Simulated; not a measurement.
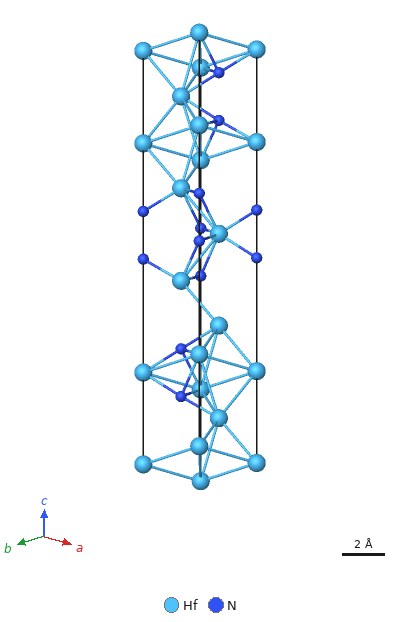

Fig. 1: The input geometry (ball-and-stick view of the cell 3 times as large as that of the calculation, set on its symmetry axes, seen at an oblique angle). An atom can appear more than once, as a periodic image. Near neighbours in the periodic cell (some may lie outside the picture): Hf has 12 Hf at 3.19 to 3.26 Å and 3 N at 2.24 to 2.26 Å; Hf has 12 Hf at 3.19 to 3.26 Å and 6 N at 2.28 to 2.32 Å; N has 6 Hf at 2.24 to 2.32 Å.

## Run report: Hf$_{3}$N$_{2}$, density-of-states calculation (part 1 of 2)

The run: density-of-states calculation of Hf$_{3}$N$_{2}$ (R3m, 5 atoms in the cell). Method and program: DFT wPBEh, scalar-relativistic, plane waves, PAW, no spin polarisation (unnamed code).

The structure derives from a Materials Project entry. Figures and captions count atoms from 1; the log counts them from 0 in places.

## Output
```
Warning: output.stress: scf.convergence.dr2_threshold = 1e-7 eV (the SCF's general default) is looser than the 5e-10 eV advised for a printed stress (1e-10 eV for each atom of the cell: 5). What an SCF threshold leaves in a stress goes as its square root, and in the free energy as the threshold itself, and one threshold admits the most on a small cell: of the crystals measured, under no hybrid functional and no lock of the moments, on runs that ended without the residual-converged pass, on stresses that held no estimate of that error, the worst erred by over 100 MPa in a component at 1e-7 eV an atom and by under 5 at 1e-10. Set scf.convergence.dr2_threshold to 5e-10 eV or tighter. The threshold is an SCF's pass mark: one that does not reach it within its budget of iterations ends unconverged, or closes short of it on a stop that the run arms, and scf.convergence.dr2_threshold's page says what that costs each kind of run
Warning: output.stress: scf.exx.energy_threshold = 1e-6 eV is looser than the 5e-8 eV advised for a stress under a hybrid functional (1e-8 eV for each atom of the cell: 5). Every SCF of the exchange loop can meet its threshold on dr2 while the loop round them stops early: no threshold on dr2 bounds what that leaves in the stress. Set scf.exx.energy_threshold to 5e-8 eV or tighter. The threshold is the loop's pass mark: a loop that does not reach it within its budget of cycles ends unconverged, and scf.exx.energy_threshold's page has the law
basis.fft_grid_basis auto: the FFT boxes are laid along the combinations [[1, -1, 0], [0, 1, 0], [0, -1, 1]] of the cell's own vectors, 3.192, 8.156 and 3.192 Å long. The dense box has 24×60×24 points. Along the cell's own vectors, as sized, it would have 60×60×60, 6.25 times as many. Of the 6 symmetry operations that the crystal satisfies within crystal.symmetry.tolerance (time reversal apart; of a slab, those that keep its plane) the dense box along the cell's own vectors carries 6, and the one as laid loses 4 of those. basis.fft_grid_basis: typed keeps the cell's own vectors: state it where this run's energies or levels are differenced outside the engine with another run's, or held beside a run that keeps those vectors. Those combinations have planes normal to reciprocal vector 3, as the cell's own vectors have. Each planar average written beside output.write_density, output.write_potential has a row for each plane of the box: 24. The volumetric files lie along those combinations, not along the cell's own vectors: a cube or XSF file states them, and fields.json those of NumPy files.
scf.n_extra_bands = 17 over 44 filled bands (N_el = 88.0): the run solves 61 bands
Engine: dft, aarch64-unknown-linux-gnu
Pseudopotentials: kind: paw
Pseudopotential: Hf, paw, valence charge 26, recommended cutoff 420 eV (normal), Hf.paw
Pseudopotential: N, paw, valence charge 5, recommended cutoff 420 eV (normal), N.paw
Functional definition: wPBEh
  parameter a = 0.25
  parameter omega = 0.11/bohr
  exchange = wpbe_x - a*pbe_x_sr(omega) + a*exact_x_sr(omega)
  correlation = pbe_c
Crystal: 5 atoms, lattice volume = 70.111 Å³
Basis set: ecut = 420 eV, 1383 PW (Γ), FFT grids on a1−a2, a2, −a2+a3, exchange–correlation on 48×120×48 points (8 copies of the dense FFT grid, shifted against one another)
Bands: 61, of which v1, the nominal top of the filled ones, is band 44 counted from 1 (43 counted from 0)
Symmetry: 6 space group operations
Space group: R3m (ITA 160), of the structure as read, at distance tolerance 4.1e-5 Å
k-points: 32 of 216 (time reversal used)
Non-local potential: Hf, projectors of the file, l = 0: 3, l = 1: 2, l = 2: 2, l = 3: 3
Non-local potential: N, projectors of the file, l = 0: 2, l = 1: 2, l = 2: 1
PAW form: soft (Blöchl's): semilocal exchange-correlation on the pseudo side does not see the compensation charge
PAW frozen core: Hf, regenerated for the run's functional, and the local potential with it (the file was generated under x = pbe(κ = 0.804, μ = 0.2195149727645171), c = pbe(β = 0.06672455060314922))
PAW frozen core: N, regenerated for the run's functional, and the local potential with it (the file was generated under x = pbe(κ = 0.804, μ = 0.2195149727645171), c = pbe(β = 0.06672455060314922))
PAW one-centre angular grid: Hf, 590 points (default); XC on 64 Gauss nodes
PAW one-centre angular grid: N, 110 points (default); XC on 64 Gauss nodes
Initial density: superposition of atomic densities (neutral atoms: chi_scale 0, normalization atom), corrected by the library's trained network
Initial wavefunctions: pseudopotential atomic-orbital guess
Functional: x = wpbeh, c = pbe(β = 0.06672455060314922), warm-up for x = wpbeh + 0.25 (exact − pbe) at short range (hse, ω = 0.20786987370883472 Å⁻¹), c = pbe(β = 0.06672455060314922); HSE06 as its authors and Libxc compose it (pw.x's `hse`: `xc: hse06`)
SCF iter   1: F=—  HF=-47910.969610 eV  |F-HF|=—  |Δ(HF+E_count)|=         —  Δρ=1.14e-2  dr2=1.93e-1  ethr=1.77e-3  ⟨swp⟩=6.2  Hψ=7561  notcnv=0
preconditioner: auto → Kerker (q_TF=auto, 2.834 Å⁻¹)  [metal: Δε(μ)=0.049 eV  Ē_g=20.001 eV  σ=0.050 eV  W_gap=0.46  n_scr=30 (ndim 8)  ℏωp=40.2 eV  f_vac=0.000  D(μ)=2.60/eV (n_scr^D=24)]
SCF iter   2: F=—  HF=-47910.949230 eV  |F-HF|=—  |Δ(HF+E_count)|=   2.04e-2  Δρ=6.68e-3  dr2=8.91e-2  ethr=2.19e-4  ⟨swp⟩=2.0  Hψ=3896  notcnv=0
iter 3 solved again at ethr=5.39e-6 eV; its pass at ethr=1.01e-4 eV (dr2=4.75e-3 eV) is discarded
SCF iter   3: F=—  HF=-47910.935148 eV  |F-HF|=—  |Δ(HF+E_count)|=   1.41e-2  Δρ=1.32e-3  dr2=4.74e-3  ethr=5.39e-6  ⟨swp⟩=2.3  Hψ=7642  notcnv=0  defer=3
SCF iter   4: F=—  HF=-47910.934583 eV  |F-HF|=—  |Δ(HF+E_count)|=   5.65e-4  Δρ=8.59e-4  dr2=1.01e-3  ethr=5.38e-6  ⟨swp⟩=3.3  Hψ=3866  notcnv=0  defer=2
SCF iter   5: F=—  HF=-47910.934169 eV  |F-HF|=—  |Δ(HF+E_count)|=   4.14e-4  Δρ=2.84e-4  dr2=1.05e-4  ethr=1.14e-6  ⟨swp⟩=4.0  Hψ=4024  notcnv=0
SCF iter   6: F=—  HF=-47910.934150 eV  |F-HF|=—  |Δ(HF+E_count)|=   1.84e-5  Δρ=1.06e-4  dr2=1.09e-5  ethr=1.20e-7  ⟨swp⟩=3.0  Hψ=3764  notcnv=0  defer=1
SCF iter   7: F=—  HF=-47910.934147 eV  |F-HF|=—  |Δ(HF+E_count)|=   3.56e-6  Δρ=5.28e-5  dr2=2.91e-6  ethr=1.23e-8  ⟨swp⟩=4.0  Hψ=4841  notcnv=0
SCF iter   8: F=—  HF=-47910.934145 eV  |F-HF|=—  |Δ(HF+E_count)|=   1.87e-6  Δρ=3.04e-5  dr2=8.98e-7  ethr=3.31e-9  ⟨swp⟩=4.0  Hψ=4305  notcnv=0
SCF iter   9: F=—  HF=-47910.934145 eV  |F-HF|=—  |Δ(HF+E_count)|=   2.03e-7  Δρ=5.36e-6  dr2=5.46e-8  ethr=1.02e-9  ⟨swp⟩=3.0  Hψ=3422  notcnv=0
SCF iter  10: F=—  HF=-47910.934145 eV  |F-HF|=—  |Δ(HF+E_count)|=   1.28e-8  Δρ=2.75e-6  dr2=9.84e-9  ethr=6.21e-11  ⟨swp⟩=3.0  Hψ=4228  notcnv=0
SCF iter  11: F=—  HF=-47910.934145 eV  |F-HF|=—  |Δ(HF+E_count)|=   4.58e-9  Δρ=2.01e-6  dr2=6.93e-9  ethr=1.12e-11  ⟨swp⟩=4.0  Hψ=4642  notcnv=0
SCF iter  12: F=—  HF=-47910.934145 eV  |F-HF|=—  |Δ(HF+E_count)|=   3.78e-9  Δρ=7.12e-7  dr2=1.14e-9  ethr=7.87e-12  ⟨swp⟩=3.4  Hψ=3852  notcnv=0
SCF iter  13: F=-47910.934145 eV  HF=-47910.934145 eV  |F-HF|=3.71e-10  |Δ(HF+E_count)|=  8.00e-11  Δρ=3.08e-7  dr2=2.69e-10  ethr=1.30e-12  ⟨swp⟩=3.0  Hψ=3709  notcnv=0
SCF 1 converged in 13 iterations: F = -47910.934145 eV  dr2 = 2.69e-10
  greatest PAW one-centre occupation: 0.999 electrons in one spin orbital (limit 2), on the Hf atom at site 2 (counted from 0), in its partial waves of l = 0
Initial density: handed on by an earlier stage of this run
Initial wavefunctions: those handed on with the density
Functional: x = wpbeh + 0.25 (exact − pbe) at short range (hse, ω = 0.20786987370883472 Å⁻¹), c = pbe(β = 0.06672455060314922); HSE06 as its authors and Libxc compose it (pw.x's `hse`: `xc: hse06`)
Exchange kernel: α = 0.2500, screened, ω = 0.2079 Å⁻¹, Wigner–Seitz truncation, v(0) = 1044.5591 eV·Å³, q-mesh 6×6×6, nearest image of the exchange supercell L = 19.15 Å, pair-density grid 20×54×20, without the augmentation charges, whose exchange is taken in its separable form by FFT convolution over the k-point mesh (the finest that the files' search goes to), smooth part of the exact exchange by density-matrix convolution
Frozen-core exchange: fock
iter 1 solved again at ethr=3.70e-5 eV; its pass at ethr=1.00e-1 eV (dr2=3.25e-2 eV) is discarded
SCF iter   1: F=—  HF=-47911.848788 eV  |F-HF|=—  |Δ(HF+E_count)|=         —  Δρ=8.48e-3  dr2=3.43e-2  ethr=3.70e-5  ⟨swp⟩=4.9  Hψ=10648  notcnv=0
preconditioner: auto → Kerker (q_TF=auto, 2.834 Å⁻¹)  [metal: Δε(μ)=0.007 eV  Ē_g=23.666 eV  σ=0.050 eV  W_gap=0.08  n_scr=30 (ndim 8)  ℏωp=40.2 eV  f_vac=0.000  D(μ)=2.88/eV (n_scr^D=30)]
SCF iter   2: F=—  HF=-47911.719431 eV  |F-HF|=—  |Δ(HF+E_count)|=   1.29e-1  Δρ=7.37e-3  dr2=3.91e-2  ethr=3.54e-5  ⟨swp⟩=4.0  Hψ=6386  notcnv=0
SCF iter   3: F=—  HF=-47911.710050 eV  |F-HF|=—  |Δ(HF+E_count)|=   9.38e-3  Δρ=4.26e-3  dr2=1.54e-2  ethr=3.54e-5  ⟨swp⟩=3.0  Hψ=4033  notcnv=0
SCF iter   4: F=—  HF=-47911.705211 eV  |F-HF|=—  |Δ(HF+E_count)|=   4.84e-3  Δρ=1.43e-3  dr2=5.30e-3  ethr=1.40e-5  ⟨swp⟩=2.9  Hψ=3875  notcnv=0
SCF iter   5: F=—  HF=-47911.738939 eV  |F-HF|=—  |Δ(HF+E_count)|=   3.37e-2  Δρ=1.35e-3  dr2=1.74e-3  ethr=2.34e-6  ⟨swp⟩=4.0  Hψ=5814  notcnv=0
SCF iter   6: F=—  HF=-47911.737981 eV  |F-HF|=—  |Δ(HF+E_count)|=   9.58e-4  Δρ=4.42e-4  dr2=2.93e-4  ethr=1.91e-6  ⟨swp⟩=3.0  Hψ=4118  notcnv=0
SCF iter   7: F=—  HF=-47911.737924 eV  |F-HF|=—  |Δ(HF+E_count)|=   5.74e-5  Δρ=1.10e-4  dr2=7.71e-5  ethr=2.66e-7  ⟨swp⟩=3.0  Hψ=3454  notcnv=0
SCF iter   8: F=—  HF=-47911.738347 eV  |F-HF|=—  |Δ(HF+E_count)|=   4.24e-4  Δρ=1.75e-4  dr2=2.92e-5  ethr=2.84e-8  ⟨swp⟩=4.0  Hψ=5932  notcnv=0
SCF iter   9: F=-47911.738326 eV  HF=-47911.738330 eV  |F-HF|=4.31e-6  |Δ(HF+E_count)|=   1.74e-5  Δρ=4.51e-5  dr2=5.18e-6  ethr=2.84e-8  ⟨swp⟩=3.9  Hψ=4123  notcnv=0
SCF 2 stopped early in 9 iterations: F = -47911.738326 eV  dr2 = 5.18e-6
  Residual-converged pass: ⟨swp⟩=4.5  Hψ=5242  notcnv=0  max |occ|·‖R‖ = 6.6e-6 eV (tolerance 6.7e-6 eV)  dr2=5.16e-6  dr2_onsite=1.40e-6  max |Δocc| = 2.9e-9
  greatest PAW one-centre occupation: 1.003 electrons in one spin orbital (limit 2), on the Hf atom at site 2 (counted from 0), in its partial waves of l = 0
hybrid outer 1: dexx = +3.664e-2 eV, tail = 2.17e-3 eV
Exchange kernel: α = 0.2500, screened, ω = 0.2079 Å⁻¹, Wigner–Seitz truncation, v(0) = 1044.5591 eV·Å³, q-mesh 6×6×6, nearest image of the exchange supercell L = 19.15 Å, pair-density grid 20×54×20, without the augmentation charges, whose exchange is taken in its separable form by FFT convolution over the k-point mesh (the finest that the files' search goes to), smooth part of the exact exchange by density-matrix convolution
Frozen-core exchange: fock
SCF iter   1: F=—  HF=-47911.738224 eV  |F-HF|=—  |Δ(HF+E_count)|=         —  Δρ=1.81e-4  dr2=2.25e-5  ethr=1.23e-5  ⟨swp⟩=3.3  Hψ=3952  notcnv=0
preconditioner: auto → Kerker (q_TF=auto, 2.834 Å⁻¹)  [metal: Δε(μ)=0.007 eV  Ē_g=23.329 eV  σ=0.050 eV  W_gap=0.08  n_scr=30 (ndim 8)  ℏωp=40.2 eV  f_vac=0.000  D(μ)=2.83/eV (n_scr^D=30)]
SCF iter   2: F=—  HF=-47911.738224 eV  |F-HF|=—  |Δ(HF+E_count)|=   4.15e-8  Δρ=5.38e-5  dr2=1.71e-6  ethr=2.46e-8  ⟨swp⟩=4.0  Hψ=4706  notcnv=0
SCF iter   3: F=—  HF=-47911.738226 eV  |F-HF|=—  |Δ(HF+E_count)|=   2.47e-6  Δρ=2.32e-5  dr2=7.83e-7  ethr=1.37e-9  ⟨swp⟩=4.1  Hψ=5189  notcnv=0  defer=1
SCF iter   4: F=—  HF=-47911.738226 eV  |F-HF|=—  |Δ(HF+E_count)|=   4.45e-7  Δρ=6.80e-6  dr2=5.61e-8  ethr=7.60e-10  ⟨swp⟩=3.2  Hψ=4361  notcnv=0
SCF iter   5: F=—  HF=-47911.738226 eV  |F-HF|=—  |Δ(HF+E_count)|=   4.72e-8  Δρ=3.66e-6  dr2=2.14e-8  ethr=5.39e-11  ⟨swp⟩=4.4  Hψ=5328  notcnv=0  defer=4
SCF iter   6: F=—  HF=-47911.738226 eV  |F-HF|=—  |Δ(HF+E_count)|=   1.08e-8  Δρ=1.89e-6  dr2=1.07e-8  ethr=2.09e-11  ⟨swp⟩=4.0  Hψ=4967  notcnv=0
SCF iter   7: F=—  HF=-47911.738226 eV  |F-HF|=—  |Δ(HF+E_count)|=   3.27e-9  Δρ=8.86e-7  dr2=2.46e-9  ethr=8.70e-12  ⟨swp⟩=3.0  Hψ=4099  notcnv=0
SCF iter   8: F=—  HF=-47911.738226 eV  |F-HF|=—  |Δ(HF+E_count)|=  5.82e-10  Δρ=4.47e-7  dr2=8.89e-10  ethr=2.00e-12  ⟨swp⟩=3.0  Hψ=4057  notcnv=0
SCF iter   9: F=—  HF=-47911.738226 eV  |F-HF|=—  |Δ(HF+E_count)|=   2.05e-9  Δρ=6.24e-7  dr2=1.41e-9  ethr=1.22e-12 (applied; sched 1.00e-12)  ⟨swp⟩=3.0  Hψ=3893  notcnv=0
SCF iter  10: F=-47911.738226 eV  HF=-47911.738226 eV  |F-HF|=4.80e-10  |Δ(HF+E_count)|=  1.53e-10  Δρ=4.02e-7  dr2=5.30e-10  ethr=1.07e-12 (applied; sched 1.00e-12)  ⟨swp⟩=2.3  Hψ=3371  notcnv=0
SCF 3 converged in 10 iterations: F = -47911.738226 eV  dr2 = 5.30e-10
  Residual-converged pass: ⟨swp⟩=3.7  Hψ=4546  notcnv=0  max |occ|·‖R‖ = 2.7e-7 eV (tolerance 2.7e-7 eV)  dr2=5.29e-10  dr2_onsite=3.26e-12  max |Δocc| = 1.8e-12
hybrid outer 2: dexx = +3.188e-6 eV, tail = 5.61e-7 eV, Δε = 9.75e-3 eV (about 5.73e-4 eV left of the loop's levels), ΔF = 4.34e-2 eV/Å (tail 1.23e-2)
Exchange kernel: α = 0.2500, screened, ω = 0.2079 Å⁻¹, Wigner–Seitz truncation, v(0) = 1044.5591 eV·Å³, q-mesh 6×6×6, nearest image of the exchange supercell L = 19.15 Å, pair-density grid 20×54×20, without the augmentation charges, whose exchange is taken in its separable form by FFT convolution over the k-point mesh (the finest that the files' search goes to), smooth part of the exact exchange by density-matrix convolution
Frozen-core exchange: fock
SCF iter   1: F=—  HF=-47911.738226 eV  |F-HF|=—  |Δ(HF+E_count)|=         —  Δρ=5.34e-6  dr2=5.10e-9  ethr=3.19e-9  ⟨swp⟩=7.5  Hψ=4287  notcnv=0
SCF iter   2: F=—  HF=-47911.738226 eV  |F-HF|=—  |Δ(HF+E_count)|=   3.68e-9  Δρ=3.48e-6  dr2=3.45e-9  ethr=5.28e-12  ⟨swp⟩=4.3  Hψ=5488  notcnv=0  defer=2
SCF iter   3: F=-47911.738226 eV  HF=-47911.738226 eV  |F-HF|=9.46e-10  |Δ(HF+E_count)|=  3.64e-10  Δρ=1.70e-6  dr2=1.39e-9  ethr=3.89e-12  ⟨swp⟩=2.6  Hψ=3399  notcnv=0  defer=13
SCF 4 converged in 3 iterations: F = -47911.738226 eV  dr2 = 1.39e-9
  Residual-converged pass: ⟨swp⟩=3.7  Hψ=4674  notcnv=0  max |occ|·‖R‖ = 2.7e-7 eV (tolerance 2.7e-7 eV)  dr2=1.38e-9  dr2_onsite=1.58e-10  max |Δocc| = 2.2e-12
```

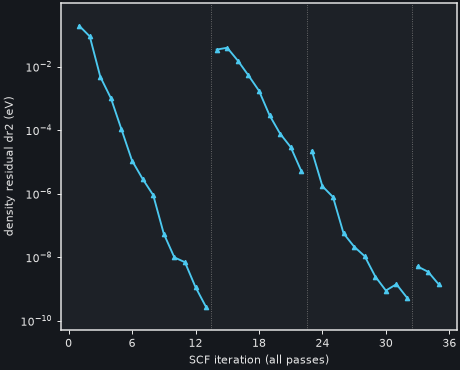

Fig. 2: Convergence of the self-consistent field: density residual dr2 against the SCF iteration. The run starts with a semilocal functional; after that each stretch between dotted lines is one SCF of the hybrid functional between two exact rebuilds of the exchange operator by the outer loop. Early passes are stopped at a loose threshold. The passes take 13, 9, 10 and 3 iterations.

```
hybrid outer 3: dexx = +4.114e-9 eV, tail = 3.77e-9 eV, Δε = 1.61e-4 eV (about 3.21e-5 eV left of the loop's levels), ΔF = 7.55e-4 eV/Å (tail 8.39e-4)
hybrid SCF converged: 3 outer / 22 inner (+13 warm-up), last move |dexx| = 4.11e-9 eV, tail = 3.77e-9 eV
Stability not checked: this state was not tested for a lower state beside it, because the functional holds exact exchange (a hybrid, or Hartree-Fock), whose exchange loop this test does not read (fock_operator; see scf.lower_state_search)
Free energy (F): -47911.738226 eV
Frozen-core exchange: fock
Harris-Foulkes:  -47911.738226 eV  (|F-HF|=9.46e-10)
Internal energy: -47911.734693 eV  (E = F + TS)
E sigma→0 (E₀):  -47911.736460 eV
Entropy (-TS):   -0.003533 eV (-0.707 meV/atom)
Fermi energy:    21.521189 eV
```

Cost: the wPBEh single point behind this (5 atoms in its input) took 2.2 min on 4 threads of Arm Neoverse V1, with a peak memory of 3 GiB. Command: `dft run input.yaml --threads 4 --pin off --max-ram 8192MiB --backend cpu --events-out ev --progress --plain --runs-dir out`. The host was shared with other jobs. The unnamed code was a development build.
